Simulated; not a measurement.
# SiH₅ (doublet): one geometry, many settings at distance Si1–H5 along a hydrogen transfer = 1.485 Å

Aim: run SiH₅ (doublet) at one geometry under a spread of methods and options, and see what each costs and gives.

Method: the settings change from run to run; program: unnamed code, Gaussian basis.

7 further runs of the same task are left out: 7 that didn't finish.

**1. The geometry**

The geometry derives from fragments relaxed apart (PBE0/def2-TZVP) and kept rigid, so it is no stationary point. A hydrogen atom is moved between rigid fragments.

6 atoms, charge 0, spin multiplicity 2.

Atoms are counted from 1 here; the program's logs count them from 0.

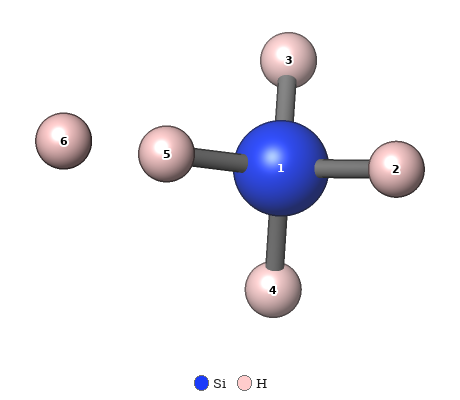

The geometry (silicon blue, hydrogen pink); atoms are numbered from 1 in the order of the file.

**2. CCSD(T) on UHF/STO-3G**

File in.yaml:

```yaml
crystal:
  periodic: [false, false, false]
  atoms:
    - {symbol: Si, position_ang: [-0.085716, 0.000000, 0.000000]}
    - {symbol: H, position_ang: [-0.580588, 1.399708, 0.000000]}
    - {symbol: H, position_ang: [-0.580588, -0.699854, 1.212183]}
    - {symbol: H, position_ang: [-0.580588, -0.699854, -1.212183]}
    - {symbol: H, position_ang: [1.398899, 0.000000, 0.000000]}
    - {symbol: H, position_ang: [2.731284, 0.000000, 0.000000]}
basis:
  gaussian: {orbitals: STO-3G}
magnetization: {spin_polarized: true, initial_magnetization: 1}
correlation: {method: ccsd_t, electrons: outside_noble_gas}
accuracy: high
output: {forces: true}
```

On the command line:

```sh
dft run in.yaml --threads 1 --pin off --events-out ev --progress --plain --max-ram 2393MiB
```

The program printed:

```text
Functional definition: HF
  name "HF"
  cite "Fock, Z. Phys. 61, 126 (1930) doi:10.1007/BF01340294"
  parent pbe
  exchange = exact_x
  correlation = 0
221 factors; integrals over basis functions are off by at most 1.3e-8 eV
mean field evaluation 1: about -7845.4537 eV, gradient 8.3e0 eV
mean field evaluation 2: about -7845.4656 eV, gradient 8.3e0 eV
mean field evaluation 4: about -7846.6476 eV, gradient 1.2e0 eV
mean field evaluation 8: about -7846.6704 eV, gradient 6.2e-4 eV
mean field evaluation 16: about -7846.6623 eV, gradient 1.6e-1 eV
mean field -7846.67035992 eV, -288.3598170627 hartree, gradient 9.1e-9 eV, S^2 0.759303; 0 other end points of the search recorded, 0 dependent functions left out
5 core orbitals not correlated: weight in the atoms' cores, before any rotation towards them, 1.000 or more for the frozen orbitals, at most 0.000 for the correlated occupied ones
reference -7846.67035992 eV, -288.3598170627 hartree; 5, 4 occupied and 4, 5 virtual orbitals, 221 factors
second order -1.26732061 eV of doubles, -0.00000000 eV of singles
cycle   1  -1.68551604 eV  change   -4.2e-1 eV  update   5.4e-2
cycle   2  -1.92606775 eV  change   -2.4e-1 eV  update   2.2e-2
cycle   3  -1.93365656 eV  change   -7.6e-3 eV  update   5.1e-3
cycle   4  -1.93872859 eV  change   -5.1e-3 eV  update   2.2e-3
cycle   5  -1.93817281 eV  change    5.6e-4 eV  update   7.7e-4
cycle   6  -1.93865340 eV  change   -4.8e-4 eV  update   1.6e-4
cycle   7  -1.93863233 eV  change    2.1e-5 eV  update   3.1e-5
cycle   8  -1.93862026 eV  change    1.2e-5 eV  update   1.1e-5
cycle   9  -1.93862892 eV  change   -8.7e-6 eV  update   5.1e-6
cycle  10  -1.93862560 eV  change    3.3e-6 eV  update   1.6e-6
cycle  11  -1.93862526 eV  change    3.4e-7 eV  update   4.4e-7
cycle  12  -1.93862547 eV  change   -2.1e-7 eV  update   1.1e-7
cycle  13  -1.93862548 eV  change   -8.6e-9 eV  update   2.7e-8
cycle  14  -1.93862545 eV  change    2.6e-8 eV  update   1.3e-8
cycle  15  -1.93862516 eV  change    2.9e-7 eV  update   4.8e-8
cycle  16  -1.93862501 eV  change    1.5e-7 eV  update   1.8e-8
cycle  17  -1.93862500 eV  change    6.9e-9 eV  update   4.1e-9
cycle  18  -1.93862500 eV  change   -1.9e-9 eV  update   1.7e-9
cycle  19  -1.93862500 eV  change   7.7e-10 eV  update  4.5e-10
perturbative correction -0.01045233 eV, -0.0003841160 hartree
the calculation of the forces begins
Total energy: -7848.61943725 eV, -288.4314443334 hartree
Atom 0 at    -0.085716     0.000000     0.000000 Å, force    -0.879092    -0.000004    -0.000000 eV/Å
Atom 1 at    -0.580588     1.399708     0.000000 Å, force     0.275164    -0.847702     0.000000 eV/Å
Atom 2 at    -0.580588    -0.699854     1.212183 Å, force     0.275165     0.423853    -0.734137 eV/Å
Atom 3 at    -0.580588    -0.699854    -1.212183 Å, force     0.275165     0.423853     0.734137 eV/Å
Atom 4 at     1.398899     0.000000     0.000000 Å, force    -0.769520     0.000000    -0.000000 eV/Å
Atom 5 at     2.731284     0.000000     0.000000 Å, force     0.823118     0.000000     0.000000 eV/Å
Dipole moment:     0.003138    -0.000000     0.000000 e Å
```

Wall time 0.51 s (1 thread of Arm Neoverse N1, shared host).

From the report: ⟨S²⟩ of the determinant 0.759 (pure doublet: 0.75); correlation -1.9491 eV; T1 0.005; largest double amplitude 0.07.

**3. CCSDT on UHF/cc-pVDZ**

in.yaml, as its differences from that of step 2:

```diff
@@ -10,6 +10,4 @@
 basis:
-  gaussian: {orbitals: STO-3G}
+  gaussian: {orbitals: cc-pVDZ}
 magnetization: {spin_polarized: true, initial_magnetization: 1}
-correlation: {method: ccsd_t, electrons: outside_noble_gas}
-accuracy: high
-output: {forces: true}
+correlation: {method: ccsdt, electrons: valence}
```

Launched as before.

The program printed:

```text
Functional definition: HF
  name "HF"
  cite "Fock, Z. Phys. 61, 126 (1930) doi:10.1007/BF01340294"
  parent pbe
  exchange = exact_x
  correlation = 0
795 factors; integrals over basis functions are off by at most 1.8e-7 eV
mean field evaluation 1: about -7936.9958 eV, gradient 8.5e0 eV
mean field evaluation 2: about -7937.0148 eV, gradient 8.5e0 eV
mean field evaluation 4: about -7938.2140 eV, gradient 1.1e0 eV
mean field evaluation 8: about -7938.2422 eV, gradient 7.7e-4 eV
mean field evaluation 16: about -7938.1887 eV, gradient 1.0e0 eV
mean field -7938.24215384 eV, -291.7250184200 hartree, gradient 1.5e-6 eV, S^2 0.757873; 0 other end points of the search recorded, 0 dependent functions left out
5 core orbitals not correlated: weight in the atoms' cores, before any rotation towards them, 1.000 or more for the frozen orbitals, at most 0.000 for the correlated occupied ones
reference -7938.24215384 eV, -291.7250184200 hartree; 5, 4 occupied and 33, 34 virtual orbitals, 795 factors
second order -3.29675552 eV of doubles, -0.00000000 eV of singles
cycle   1  -3.94167698 eV  change   -6.4e-1 eV  update   6.1e-2
cycle   2  -4.25165876 eV  change   -3.1e-1 eV  update   2.5e-2
cycle   3  -4.27360617 eV  change   -2.2e-2 eV  update   8.3e-3
cycle   4  -4.27869274 eV  change   -5.1e-3 eV  update   4.3e-3
cycle   5  -4.27755762 eV  change    1.1e-3 eV  update   1.7e-3
cycle   6  -4.27746348 eV  change    9.4e-5 eV  update   7.8e-4
cycle   7  -4.27822630 eV  change   -7.6e-4 eV  update   2.7e-4
cycle   8  -4.27826401 eV  change   -3.8e-5 eV  update   7.9e-5
cycle   9  -4.27822364 eV  change    4.0e-5 eV  update   3.6e-5
cycle  10  -4.27821910 eV  change    4.5e-6 eV  update   1.7e-5
cycle  11  -4.27822502 eV  change   -5.9e-6 eV  update   8.0e-6
cycle  12  -4.27822391 eV  change    1.1e-6 eV  update   2.5e-6
cycle  13  -4.27822416 eV  change   -2.6e-7 eV  update   1.1e-6
cycle  14  -4.27822297 eV  change    1.2e-6 eV  update   4.7e-7
cycle  15  -4.27822269 eV  change    2.8e-7 eV  update   2.0e-7
Total energy: -7942.52037653 eV, -291.8822402038 hartree
```

Wall time 12 s (1 thread of Arm Neoverse N1, shared host).

From the report: ⟨S²⟩ of the determinant 0.758 (pure doublet: 0.75); correlation -4.2782 eV; T1 0.013; largest double amplitude 0.04.

**4. CCSDT on ROHF/cc-pVDZ**

in.yaml, as its differences from that of step 3:

```diff
@@ -11,3 +11,5 @@
   gaussian: {orbitals: cc-pVDZ}
-magnetization: {spin_polarized: true, initial_magnetization: 1}
-correlation: {method: ccsdt, electrons: valence}
+magnetization: {spin_polarized: false, initial_magnetization: 1}
+correlation: {method: ccsdt, electrons: outside_noble_gas}
+accuracy: high
+scf: {lower_state_search: off}
```

Launched as before.

The program printed:

```text
Functional definition: HF
  name "HF"
  cite "Fock, Z. Phys. 61, 126 (1930) doi:10.1007/BF01340294"
  parent pbe
  exchange = exact_x
  correlation = 0
these checks for a lower state are left out or cut short: stability, starts, cluster_reference, orbital_swaps, neighbouring_geometries, increment
964 factors; integrals over basis functions are off by at most 3.5e-9 eV
mean field evaluation 1: about -7936.9784 eV, gradient 1.0e1 eV
mean field evaluation 2: about -7936.9974 eV, gradient 1.0e1 eV
mean field evaluation 4: about -7938.1715 eV, gradient 9.1e-1 eV
mean field evaluation 8: about -7938.1842 eV, gradient 2.5e-1 eV
mean field -7938.18477486 eV, -291.7229097813 hartree, gradient 2.2e-8 eV, S^2 0.750000; 0 other end points of the search recorded, 0 dependent functions left out
5 core orbitals not correlated: weight in the atoms' cores, before any rotation towards them, 1.000 or more for the frozen orbitals, at most 0.000 for the correlated occupied ones
reference -7938.18477486 eV, -291.7229097813 hartree; 5, 4 occupied and 33, 34 virtual orbitals, 964 factors
second order -3.31350569 eV of doubles, -0.03130543 eV of singles
cycle   1  -3.99386383 eV  change   -6.5e-1 eV  update   6.2e-2
cycle   2  -4.30904342 eV  change   -3.2e-1 eV  update   2.6e-2
cycle   3  -4.33176239 eV  change   -2.3e-2 eV  update   9.3e-3
cycle   4  -4.33662045 eV  change   -4.9e-3 eV  update   4.8e-3
cycle   5  -4.33502160 eV  change    1.6e-3 eV  update   1.7e-3
cycle   6  -4.33470833 eV  change    3.1e-4 eV  update   7.9e-4
cycle   7  -4.33550389 eV  change   -8.0e-4 eV  update   2.8e-4
cycle   8  -4.33555414 eV  change   -5.0e-5 eV  update   9.0e-5
cycle   9  -4.33551739 eV  change    3.7e-5 eV  update   4.1e-5
cycle  10  -4.33552019 eV  change   -2.8e-6 eV  update   1.9e-5
cycle  11  -4.33552731 eV  change   -7.1e-6 eV  update   8.2e-6
cycle  12  -4.33552601 eV  change    1.3e-6 eV  update   2.7e-6
cycle  13  -4.33552590 eV  change    1.1e-7 eV  update   1.4e-6
cycle  14  -4.33552417 eV  change    1.7e-6 eV  update   6.0e-7
cycle  15  -4.33552377 eV  change    4.0e-7 eV  update   2.4e-7
cycle  16  -4.33552372 eV  change    5.6e-8 eV  update   9.6e-8
cycle  17  -4.33552376 eV  change   -4.5e-8 eV  update   4.7e-8
cycle  18  -4.33552378 eV  change   -2.0e-8 eV  update   2.6e-8
cycle  19  -4.33552378 eV  change  -8.8e-10 eV  update   1.6e-8
cycle  20  -4.33552377 eV  change    9.6e-9 eV  update   1.3e-8
cycle  21  -4.33552377 eV  change  -6.4e-10 eV  update   5.7e-9
cycle  22  -4.33552377 eV  change    2.7e-9 eV  update   2.7e-9
cycle  23  -4.33552377 eV  change    1.5e-9 eV  update   1.1e-9
cycle  24  -4.33552377 eV  change   4.4e-10 eV  update  4.3e-10
Total energy: -7942.52029863 eV, -291.8822373411 hartree
Checks for a lower state left out: stability, starts, cluster_reference, orbital_swaps, neighbouring_geometries, increment
```

It took 22 s on 1 thread of Arm Neoverse N1, shared host.

From the report: correlation -4.3355 eV; T1 0.020; largest double amplitude 0.04.

**5. CCSDT/cc-pVDZ**

in.yaml, as its differences from that of step 4:

```diff
@@ -11,5 +11,5 @@
   gaussian: {orbitals: cc-pVDZ}
-magnetization: {spin_polarized: false, initial_magnetization: 1}
+magnetization: {spin_polarized: true, initial_magnetization: 1}
+hamiltonian: {xc: {name: PBE}}
 correlation: {method: ccsdt, electrons: outside_noble_gas}
 accuracy: high
-scf: {lower_state_search: off}
```

Launched as before.

The program printed:

```text
Functional definition: PBE
  name "PBE"
  cite "Perdew, Burke & Ernzerhof, Phys. Rev. Lett. 77, 3865 (1996) doi:10.1103/PhysRevLett.77.3865"
  parent pbe
  parameter kappa = 0.804
  parameter beta = 0.06672455060314922
  exchange = pbe_x(kappa = kappa, mu = beta*pi^2/3)
  correlation = pbe_c(beta = beta)
964 factors; integrals over basis functions are off by at most 3.5e-9 eV
mean field evaluation 1: about -7950.4988 eV, gradient 8.2e0 eV
mean field evaluation 2: about -7950.4939 eV, gradient 8.2e0 eV
mean field evaluation 4: about -7951.1550 eV, gradient 1.5e0 eV
mean field evaluation 8: about -7951.1731 eV, gradient 4.3e-2 eV
mean field evaluation 16: about -7951.1731 eV, gradient 3.3e-6 eV
mean field -7951.17312332 eV, -292.2002227833 hartree, gradient 3.1e-8 eV, S^2 0.752650; 0 other end points of the search recorded, 0 dependent functions left out
5 core orbitals not correlated: weight in the atoms' cores, before any rotation towards them, 1.000 or more for the frozen orbitals, at most 0.000 for the correlated occupied ones
reference -7937.77699465 eV, -291.7079241350 hartree; 5, 4 occupied and 33, 34 virtual orbitals, 964 factors
second order -3.53228252 eV of doubles, -0.25496788 eV of singles
cycle   1  -4.36200008 eV  change   -5.8e-1 eV  update   5.6e-2
cycle   2  -4.64223286 eV  change   -2.8e-1 eV  update   2.1e-2
cycle   3  -4.66188781 eV  change   -2.0e-2 eV  update   5.8e-3
cycle   4  -4.66391515 eV  change   -2.0e-3 eV  update   2.4e-3
cycle   5  -4.66423617 eV  change   -3.2e-4 eV  update   7.7e-4
cycle   6  -4.66393549 eV  change    3.0e-4 eV  update   3.5e-4
cycle   7  -4.66414576 eV  change   -2.1e-4 eV  update   1.6e-4
cycle   8  -4.66421029 eV  change   -6.5e-5 eV  update   6.4e-5
cycle   9  -4.66418361 eV  change    2.7e-5 eV  update   2.6e-5
cycle  10  -4.66418232 eV  change    1.3e-6 eV  update   8.4e-6
cycle  11  -4.66418613 eV  change   -3.8e-6 eV  update   3.6e-6
cycle  12  -4.66418760 eV  change   -1.5e-6 eV  update   1.7e-6
cycle  13  -4.66418878 eV  change   -1.2e-6 eV  update   7.0e-7
cycle  14  -4.66418811 eV  change    6.7e-7 eV  update   3.1e-7
cycle  15  -4.66418794 eV  change    1.7e-7 eV  update   1.3e-7
cycle  16  -4.66418787 eV  change    7.4e-8 eV  update   5.3e-8
cycle  17  -4.66418787 eV  change   -2.0e-9 eV  update   2.7e-8
cycle  18  -4.66418788 eV  change   -1.3e-8 eV  update   1.7e-8
cycle  19  -4.66418791 eV  change   -2.5e-8 eV  update   1.4e-8
cycle  20  -4.66418791 eV  change   -5.8e-9 eV  update   6.1e-9
cycle  21  -4.66418792 eV  change   -5.0e-9 eV  update   3.1e-9
cycle  22  -4.66418792 eV  change   2.7e-10 eV  update   1.3e-9
cycle  23  -4.66418792 eV  change   5.8e-10 eV  update  4.5e-10
Total energy: -7942.44118257 eV, -291.8793298795 hartree
```

It took 25 s on 1 thread of Arm Neoverse N1, shared host.

From the report: ⟨S²⟩ of the determinant 0.753 (pure doublet: 0.75); correlation -4.6642 eV; T1 0.025; largest double amplitude 0.04. The orbitals are Kohn-Sham ones, so correlation energy and T1 don't compare with those on Hartree-Fock orbitals.

**6. The runs in one table**

Where basis and cores are those of an earlier UCCSDT(Q)/cc-pVDZ run (-7942.5223 eV), and the state is the same kind, the miss against it is given.

| level | correlated | functions | energy (eV) | from UCCSDT(Q) (meV) | time |
| --- | --- | --- | --- | --- | --- |
| CCSD(T) on UHF/STO-3G | outside noble gas | 14 | -7848.6194 |  | 0.51 s |
| CCSDT on UHF/cc-pVDZ | valence | 43 | -7942.5204 | 1.9 | 12 s |
| CCSDT on ROHF/cc-pVDZ | outside noble gas | 43 | -7942.5203 | 2.0 | 22 s |
| CCSDT/cc-pVDZ (on PBE orbitals) | outside noble gas | 43 | -7942.4412 | 81.1 | 25 s |

**7. Outcome**

| quantity | value |
| --- | --- |
| runs | 4 |
| quickest | CCSD(T) on UHF/STO-3G, 0.51 s |
| slowest | CCSDT/cc-pVDZ (on PBE orbitals), 25 s |

**Reading.** Total energies in different bases, with other cores or another treatment of relativity can't be set against each other. CCSDT/cc-pVDZ (on PBE orbitals) took 49 times as long as CCSD(T) on UHF/STO-3G; the jobs differ in more than the method. Among the correlated runs with a miss given, it spans +2 to +81 meV. Cores frozen from Kohn-Sham orbitals shift the total energy.
